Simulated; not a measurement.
# Foreign atoms in ZnO: formation energies and levels

Foreign atoms in ZnO (P6₃mc): Br on an O site (Br_O); P on an O site (P_O); I on an O site (I_O); Te on an O site (Te_O); Sb on an O site (Sb_O). All were run with r²SCAN. Each line is the lowest formation energy of one defect, its slope the charge, its dots the transition levels. Chemical potentials are those of the pure elements.

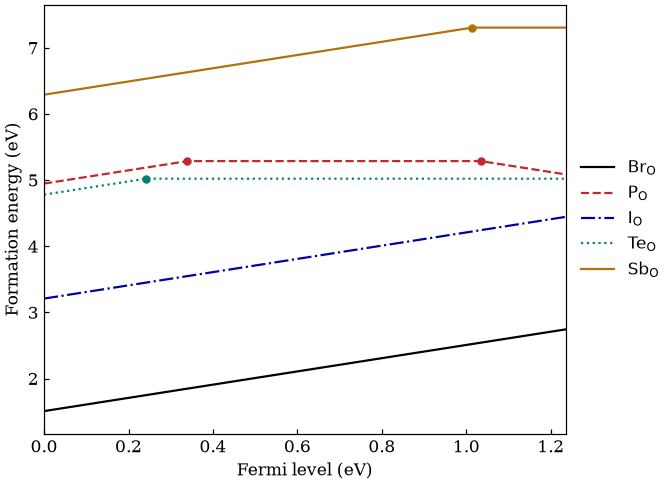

Br_O and I_O are donors for every position of the Fermi level in the gap. Sb_O and Te_O are donors with their level in the gap; Sb_O has the shallowest, 0.22 eV below the conduction edge.

| defect | charge states | transition levels above the valence edge (eV) |
| --- | --- | --- |
| Br_O | +1 to 0 | none, +1 throughout |
| P_O | +1 to −1 | +1/0 at 0.34 and 0/−1 at 1.03 |
| I_O | +1 to 0 | none, +1 throughout |
| Te_O | +1 to 0 | +1/0 at 0.24 |
| Sb_O | +1 to 0 | +1/0 at 1.01 |

Charged states carry finite-size corrections of up to 0.60 eV. The gap is 1.23 eV in r²SCAN, as a rule still less than the measured one. Compounds of the foreign elements can set lower chemical potentials, which raises each defect's energy by an amount of its own and leaves its levels alone; so compare slopes and levels rather than heights.

Values given without a source come from calculations.

Measured cost of this study's runs, whether or not they are used above, on shared hosts:

| run | level | formula | atoms | charge | k-mesh | cutoff | hardware | runs | wall time |
| --- | --- | --- | --- | --- | --- | --- | --- | --- | --- |
| relaxation of atoms | r2SCAN | Zn36BrO35; Zn36TeO35; Zn36SbO35 | 72 | -1 to +1 | 1×1×1 | 500 eV | 4 threads of Arm Neoverse V1 | 5 | 4.3 to 12 min each |
| relaxation of atoms | r2SCAN, spin-polarised | Zn36BrO35; Zn36TeO35; Zn36SbO35 | 72 | -1 to +1 | 1×1×1 | 500 eV | 4 threads of Arm Neoverse V1 | 6 | 9 to 19 min each |
| relaxation of atoms and bands | r2SCAN | ZnO | 4 | 0 | 3×3×2 | 500 eV | 4 threads of Arm Neoverse V1 | 3 | 6.5 to 6.7 s each |
| SCF, from a saved state | r2SCAN | Zn36BrO35; Zn36TeO35; Zn36SbO35 | 72 | -1 to +1 | 2×2×2 | 500 eV | 4 threads of Arm Neoverse V1 | 7 | 3.3 to 4 min each |
| SCF, from a saved state | r2SCAN, spin-polarised | Zn36BrO35; Zn36SbO35 | 72 | 0 | 2×2×2 | 500 eV | 4 threads of Arm Neoverse V1 | 6 | 8.3 to 18 min each |
| SCF and fields at the nuclei, from a saved state | r2SCAN, spin-polarised | Zn36BrO35; Zn36TeO35; Zn36SbO35 | 72 | -1 to +1 | 2×2×2 | 500 eV | 4 threads of Arm Neoverse V1 | 6 | 6.9 to 24 min each |
| SCF and bands | r2SCAN | ZnO | 4 | 0 | 6×6×4 | 500 eV | 4 threads of Arm Neoverse V1 | 3 | 5.2 to 5.5 s each |
| place-levels (post-processing) | r2SCAN | Zn36BrO35; Zn36TeO35; Zn36SbO35 | 72 | 0 | – | – | 4 threads of Arm Neoverse V1 | 3 | 0.42 to 0.56 s each |
| relaxation of atoms | r2SCAN | Zn36PO35 | 72 | -1 to +1 | 1×1×1 | 500 eV | 8 threads of Arm Neoverse V1 | 2 | 2.4 to 5.7 min each |
| relaxation of atoms | r2SCAN, spin-polarised | Zn36PO35 | 72 | 0 to +1 | 1×1×1 | 500 eV | 8 threads of Arm Neoverse V1 | 2 | 5.7 to 7.6 min each |
| relaxation of atoms and bands | r2SCAN | ZnO | 4 | 0 | 3×3×2 | 500 eV | 8 threads of Arm Neoverse V1 | 1 | 4.1 s |
| SCF, from a saved state | r2SCAN | Zn36PO35 | 72 | -1 to +1 | 2×2×2 | 500 eV | 8 threads of Arm Neoverse V1 | 2 | 2 to 3.4 min each |
| SCF, from a saved state | r2SCAN, spin-polarised | Zn36PO35 | 72 | 0 | 2×2×2 | 500 eV | 8 threads of Arm Neoverse V1 | 3 | 5.1 to 8.4 min each |
| SCF and fields at the nuclei, from a saved state | r2SCAN, spin-polarised | Zn36PO35 | 72 | 0 to +1 | 2×2×2 | 500 eV | 8 threads of Arm Neoverse V1 | 2 | 5.3 to 6 min each |
| SCF and bands | r2SCAN | ZnO | 4 | 0 | 6×6×4 | 500 eV | 8 threads of Arm Neoverse V1 | 1 | 3.2 s |
| place-levels (post-processing) | r2SCAN | Zn36PO35 | 72 | 0 | – | – | 8 threads of Arm Neoverse V1 | 1 | 0.52 s |
| relaxation of atoms | r2SCAN | Zn36IO35 | 72 | -1 to +1 | 1×1×1 | 500 eV | 8 threads of Arm Neoverse V2 | 2 | 2.8 to 3 min each |
| relaxation of atoms | r2SCAN, spin-polarised | Zn36IO35 | 72 | -1 to 0 | 1×1×1 | 500 eV | 8 threads of Arm Neoverse V2 | 2 | 6.3 to 8.3 min each |
| relaxation of atoms and bands | r2SCAN | ZnO | 4 | 0 | 3×3×2 | 500 eV | 8 threads of Arm Neoverse V2 | 1 | 3.7 s |
| SCF, from a saved state | r2SCAN | Zn36IO35 | 72 | -1 to +1 | 2×2×2 | 500 eV | 8 threads of Arm Neoverse V2 | 2 | 1.8 to 1.9 min each |
| SCF, from a saved state | r2SCAN, spin-polarised | Zn36IO35 | 72 | 0 | 2×2×2 | 500 eV | 8 threads of Arm Neoverse V2 | 3 | 4.2 to 4.4 min each |
| SCF and fields at the nuclei, from a saved state | r2SCAN, spin-polarised | Zn36IO35 | 72 | -1 to 0 | 2×2×2 | 500 eV | 8 threads of Arm Neoverse V2 | 2 | 3.8 to 5.1 min each |
| SCF and bands | r2SCAN | ZnO | 4 | 0 | 6×6×4 | 500 eV | 8 threads of Arm Neoverse V2 | 1 | 3.1 s |
| place-levels (post-processing) | r2SCAN | Zn36IO35 | 72 | 0 | – | – | 8 threads of Arm Neoverse V2 | 1 | 0.46 s |

Each time is that of one step. Some steps read the files of earlier runs, which need not all be listed here.
